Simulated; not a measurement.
# CH₃GaOS: a spread of methods and bases, part 2 of 2

Gaussian basis; the settings change from run to run.

### Step 7. r2SCANh/def2-TZVPD

This run has unrestricted orbitals, atoms shaken by 0.08 Å, a point charge of 1.00 e beside it, high accuracy.

File in.yaml:

```yaml
crystal:
  periodic: [false, false, false]
  atoms:
    - {symbol: S, position_ang: [-2.615593, 0.348492, -1.462780]}
    - {symbol: Ga, position_ang: [-0.707864, 1.664375, -0.850092]}
    - {symbol: C, position_ang: [1.531568, -0.394082, 0.744848]}
    - {symbol: O, position_ang: [0.379799, -0.521648, 0.260720]}
    - {symbol: H, position_ang: [-2.031921, -0.793962, -0.758353]}
    - {symbol: H, position_ang: [1.882994, 0.631140, 0.776962]}
    - {symbol: H, position_ang: [1.862777, -1.035590, 1.131123]}
basis:
  gaussian: {orbitals: def2-TZVPD, point_charges: [{charge: 1.00, position_ang: [4.496, 0.837, 0.048]}]}
magnetization: {spin_polarized: true, initial_magnetization: 0}
hamiltonian: {xc: {name: r2SCANh}}
accuracy: high
output: {forces: true}
```

Launch:

```sh
dft run in.yaml --threads 2 --pin off --events-out ev --progress --plain --max-ram 4352MiB
```

The program printed, shortened:

```text
Functional definition: r2SCANh
  name "r2SCANh"
  cite "Bursch, Neugebauer, Ehlert & Grimme, J. Chem. Phys. 156, 134105 (2022) doi:10.1063/5.0086040"
  cite "Furness, Kaplan, Ning, Perdew & Sun, J. Phys. Chem. Lett. 11, 8208 (2020) doi:10.1021/acs.jpclett.0c02405"
  cite "Furness, Kaplan, Ning, Perdew & Sun, J. Phys. Chem. Lett. 11, 9248 (2020) doi:10.1021/acs.jpclett.0c03077"
  parent r2scan
[...]
3233 factors; integrals over basis functions are off by at most 4.5e-9 eV
[...]
mean field -66341.78123813 eV, -2438.0154924267 hartree, gradient 7.6e-8 eV, S^2 0.000000; 5 other end points of the search recorded, 0 dependent functions left out
[...]
reference -66341.78125039 eV, -2438.0154928773 hartree; 32, 32 occupied and 172, 172 virtual orbitals, 3233 factors
Total energy: -66341.78125039 eV, -2438.0154928773 hartree
Atom 0 at    -2.615593     0.348492    -1.462780 Å, force     1.817240    -1.202706     1.400121 eV/Å
Atom 1 at    -0.707864     1.664375    -0.850092 Å, force    -0.764590    -0.684363    -0.245651 eV/Å
Atom 2 at     1.531568    -0.394082     0.744848 Å, force   -13.333902    15.788319   -10.779925 eV/Å
Atom 3 at     0.379799    -0.521648     0.260720 Å, force     3.110773     0.280707     0.938426 eV/Å
Atom 4 at    -2.031921    -0.793962    -0.758353 Å, force    -0.937441     1.840414    -1.133689 eV/Å
Atom 5 at     1.882994     0.631140     0.776962 Å, force     1.007831     0.623531    -0.103267 eV/Å
Atom 6 at     1.862777    -1.035590     1.131123 Å, force     9.274231   -16.751599     9.964353 eV/Å
Dipole moment:     0.307168    -0.112596     0.407214 e Å
```

Wall time 1.8 min (2 threads of Arm Neoverse V1, shared host); peak memory 1.6 GiB.

Largest force 23.308 eV/Å, dipole 2.51 D, ⟨S²⟩ 0.000.

### Step 8. LC-wPBE/cc-pVDZ

File in.yaml:

```yaml
crystal:
  periodic: [false, false, false]
  atoms:
    - {symbol: S, position_ang: [-2.611706, 0.439590, -1.358337]}
    - {symbol: Ga, position_ang: [-0.753727, 1.663963, -0.740599]}
    - {symbol: C, position_ang: [1.373252, -0.352777, 0.742354]}
    - {symbol: O, position_ang: [0.286598, -0.485550, 0.245984]}
    - {symbol: H, position_ang: [-2.077862, -0.682853, -0.848484]}
    - {symbol: H, position_ang: [1.881321, 0.627997, 0.767204]}
    - {symbol: H, position_ang: [1.902125, -1.210371, 1.191876]}
basis:
  gaussian: {orbitals: cc-pVDZ}
hamiltonian: {xc: {name: LC-wPBE}}
output: {forces: true}
```

The command is unchanged.

The program printed, shortened:

```text
Functional definition: LC-wPBE
  name "LC-wPBE"
  cite "Vydrov & Scuseria, J. Chem. Phys. 125, 234109 (2006) doi:10.1063/1.2409292"
  cite "Heyd & Scuseria, J. Chem. Phys. 120, 7274 (2004) doi:10.1063/1.1668634"
  cite "Ernzerhof & Perdew, J. Chem. Phys. 109, 3313 (1998) doi:10.1063/1.476928"
  cite "Perdew, Burke & Ernzerhof, Phys. Rev. Lett. 77, 3865 (1996) doi:10.1103/PhysRevLett.77.3865"
  parent pbe
[...]
1118 factors; their error is unknown
327 factors; integrals over basis functions are off by at most 2.2e-5 eV
[...]
mean field -66333.48838176 eV, -2437.7107355764 hartree, gradient 1.7e-5 eV, S^2 0.000000; 0 other end points of the search recorded, 0 dependent functions left out
[...]
reference -66333.48838177 eV, -2437.7107355766 hartree; 32, 32 occupied and 56, 56 virtual orbitals, 1118 factors
Total energy: -66333.48838177 eV, -2437.7107355766 hartree
Atom 0 at    -2.611706     0.439590    -1.358337 Å, force     0.135871     0.227406     0.014078 eV/Å
Atom 1 at    -0.753727     1.663963    -0.740599 Å, force    -0.147224    -0.101723    -0.047978 eV/Å
Atom 2 at     1.373252    -0.352777     0.742354 Å, force     0.269112     0.068494     0.114275 eV/Å
Atom 3 at     0.286598    -0.485550     0.245984 Å, force    -0.514262    -0.034115    -0.240814 eV/Å
Atom 4 at    -2.077862    -0.682853    -0.848484 Å, force     0.041635    -0.158194     0.055673 eV/Å
Atom 5 at     1.881321     0.627997     0.767204 Å, force     0.112762     0.186244     0.012867 eV/Å
Atom 6 at     1.902125    -1.210371     1.191876 Å, force     0.102106    -0.188113     0.091899 eV/Å
Dipole moment:     1.003670    -0.203754     0.530449 e Å
```

Wall time 2.2 s (2 threads of Arm Neoverse V1, shared host).

Largest force 0.569 eV/Å, dipole 5.54 D.

### Step 9. B97M-V/x2c-TZVPPall

Options: atoms shaken by 0.08 Å, a point charge of 2.00 e beside it.

File in.yaml:

```yaml
crystal:
  periodic: [false, false, false]
  atoms:
    - {symbol: S, position_ang: [-2.601405, 0.444078, -1.312281]}
    - {symbol: Ga, position_ang: [-0.863685, 1.669210, -0.734615]}
    - {symbol: C, position_ang: [1.379978, -0.338270, 0.658078]}
    - {symbol: O, position_ang: [0.270742, -0.387624, 0.364179]}
    - {symbol: H, position_ang: [-2.237937, -0.618569, -0.861829]}
    - {symbol: H, position_ang: [1.872151, 0.702437, 0.743590]}
    - {symbol: H, position_ang: [1.918452, -1.185102, 1.154243]}
basis:
  gaussian: {orbitals: x2c-TZVPPall, point_charges: [{charge: 2.00, position_ang: [5.621, 0.429, -0.193]}]}
hamiltonian: {xc: {name: B97M-V}}
output: {forces: true}
```

The command is unchanged.

The program printed, shortened:

```text
Functional definition: B97M-V
  name "B97M-V"
  cite "Mardirossian & Head-Gordon, J. Chem. Phys. 142, 074111 (2015) doi:10.1063/1.4907719"
  cite "Becke, J. Chem. Phys. 107, 8554 (1997) doi:10.1063/1.475007"
  cite "Vydrov & Van Voorhis, J. Chem. Phys. 133, 244103 (2010) doi:10.1063/1.3521275"
  # Of w^i u^j: cxij and so on, Table III.
[...]
  gx(w, u) = cx00 + cx01*u + cx02*u^2 + (cx10 + cx11*u)*w
  gss(w, u) = css00 + css02*u^2 + css10*w + (css32*w^3 + css42*w^4)*u^2
  gos(w, u) = cos00 + cos01*u + cos03*u^3 + cos10*w + cos32*w^3*u^2
[...]
      + integral(e_c_pw_mod_opposite_spin*gos(b97_w_opposite, b97_u_opposite)) + vv10(b, c)
1162 factors; their error is unknown
[...]
mean field -66880.21839815 eV, -2457.8026930918 hartree, gradient 8.3e-5 eV, S^2 0.000000; 2 other end points of the search recorded, 0 dependent functions left out
[...]
reference -66880.21845424 eV, -2457.8026951529 hartree; 32, 32 occupied and 162, 162 virtual orbitals, 1162 factors
Total energy: -66880.21845424 eV, -2457.8026951529 hartree
Relativity: scalar
Atom 0 at    -2.601405     0.444078    -1.312281 Å, force    -2.165767     3.859744    -2.101218 eV/Å
Atom 1 at    -0.863685     1.669210    -0.734615 Å, force     0.609621     0.577594     0.133248 eV/Å
Atom 2 at     1.379978    -0.338270     0.658078 Å, force     3.476670     1.189777     2.764752 eV/Å
Atom 3 at     0.270742    -0.387624     0.364179 Å, force    -3.628447    -0.847148    -1.489176 eV/Å
Atom 4 at    -2.237937    -0.618569    -0.861829 Å, force     1.564704    -4.182392     1.889885 eV/Å
Atom 5 at     1.872151     0.702437     0.743590 Å, force     0.200624    -0.725888    -0.560971 eV/Å
Atom 6 at     1.918452    -1.185102     1.154243 Å, force    -0.028730     0.030808    -0.601807 eV/Å
Dipole moment:     0.106569    -0.240924     0.273900 e Å
```

Wall time 17 s (2 threads of Arm Neoverse V1, shared host).

Largest force 4.899 eV/Å, dipole 1.83 D.

### Step 10. r2SCAN50/def2-mTZVPP

Options: atoms shaken by 0.03 Å, finite nuclei, D4 dispersion.

File in.yaml:

```yaml
crystal:
  periodic: [false, false, false]
  atoms:
    - {symbol: S, position_ang: [-2.587978, 0.384029, -1.395756]}
    - {symbol: Ga, position_ang: [-0.770095, 1.712913, -0.754432]}
    - {symbol: C, position_ang: [1.322319, -0.409482, 0.732598]}
    - {symbol: O, position_ang: [0.261266, -0.488865, 0.231548]}
    - {symbol: H, position_ang: [-2.111116, -0.692524, -0.794405]}
    - {symbol: H, position_ang: [1.911211, 0.576205, 0.713389]}
    - {symbol: H, position_ang: [1.923075, -1.267975, 1.224360]}
basis:
  gaussian: {orbitals: def2-mTZVPP, nuclear_model: gaussian}
hamiltonian: {xc: {name: r2SCAN50}, dispersion: d4}
output: {forces: true}
```

The command is unchanged.

The program printed, shortened:

```text
Functional definition: r2SCAN50
  name "r2SCAN50"
  cite "Bursch, Neugebauer, Ehlert & Grimme, J. Chem. Phys. 156, 134105 (2022) doi:10.1063/5.0086040"
  cite "Furness, Kaplan, Ning, Perdew & Sun, J. Phys. Chem. Lett. 11, 8208 (2020) doi:10.1021/acs.jpclett.0c02405"
  cite "Furness, Kaplan, Ning, Perdew & Sun, J. Phys. Chem. Lett. 11, 9248 (2020) doi:10.1021/acs.jpclett.0c03077"
  parent r2scan
[...]
1107 factors; integrals over basis functions are off by at most 1.1e-3 eV
[...]
mean field -66342.07184424 eV, -2438.0261720046 hartree, gradient 2.8e-5 eV, S^2 0.000000; 0 other end points of the search recorded, 0 dependent functions left out
[...]
reference -66342.07185008 eV, -2438.0261722189 hartree; 32, 32 occupied and 89, 89 virtual orbitals, 1107 factors
Total energy: -66342.12385376 eV, -2438.0280833191 hartree
Atom 0 at    -2.587978     0.384029    -1.395756 Å, force     0.137297     0.574347    -0.073659 eV/Å
Atom 1 at    -0.770095     1.712913    -0.754432 Å, force    -0.311509    -0.323310    -0.104412 eV/Å
Atom 2 at     1.322319    -0.409482     0.732598 Å, force     3.076400     0.657024     0.760582 eV/Å
Atom 3 at     0.261266    -0.488865     0.231548 Å, force    -0.838957    -0.436625    -0.113489 eV/Å
Atom 4 at    -2.111116    -0.692524    -0.794405 Å, force     0.170269    -0.298959     0.168668 eV/Å
Atom 5 at     1.911211     0.576205     0.713389 Å, force    -0.842315    -1.139017     0.109620 eV/Å
Atom 6 at     1.923075    -1.267975     1.224360 Å, force    -1.391185     0.966540    -0.747310 eV/Å
Dipole moment:     1.011922    -0.111911     0.534906 e Å
```

Wall time 5 s (2 threads of Arm Neoverse V1, shared host).

Largest force 3.236 eV/Å, dipole 5.52 D.

### Step 11. The runs in one table

```csv
level,charge,multiplicity,geometry,functions,energy (eV),time
B3LYP5/def2-TZVP,0,1,scaled,165,-66343.184,3.4 s
B2PLYP/ANO-RCC-VTZP,0,1,shaken,179,-66877.082,5.2 min
wB97/6-31G*,0,1,relaxed,90,-66341.824,4.7 s
PBE/STO-3G,0,3,scaled,40,-65547.783,25 s
r2SCAN0/x2c-TZVPPall,0,1,shaken,194,-66892.162,7 s
r2SCANh/def2-TZVPD,0,1,"shaken, point charge",204,-66341.781,1.8 min
LC-wPBE/cc-pVDZ,0,1,relaxed,88,-66333.488,2.2 s
B97M-V/x2c-TZVPPall,0,1,"shaken, point charge",194,-66880.218,17 s
r2SCAN50/def2-mTZVPP,0,1,shaken,121,-66342.124,5 s
```

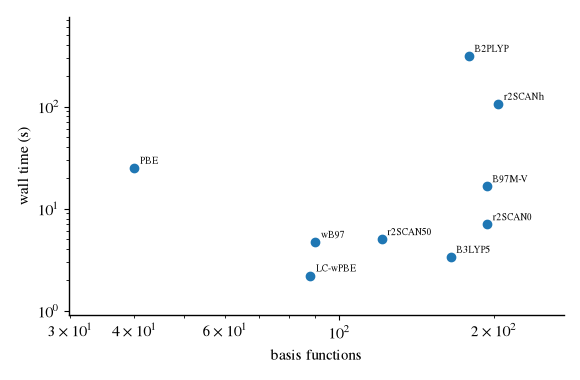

Wall time against the number of basis functions (shared host).

### Step 12. What came out

The summary covers parts 1 to 2.

| quantity | value |
| --- | --- |
| runs | 9 |
| quickest | LC-wPBE/cc-pVDZ, 2.2 s |
| slowest | B2PLYP/ANO-RCC-VTZP, 5.2 min |
| spread of total energies, same state and geometry | 8.3 eV |
| dipole, same state and geometry | 5.54 to 5.81 D |

B2PLYP/ANO-RCC-VTZP took 141 times as long as LC-wPBE/cc-pVDZ. The jobs differ in tasks and options as well as level. The totals spread over 8 eV; they can't be compared across methods or bases. At the PBE0-D4/def2-TZVP geometry and in the same state, runs without warnings or point charges leave forces up to 1.12 eV/Å (wB97/6-31G*), against 34.9 eV/Å where the atoms were moved.
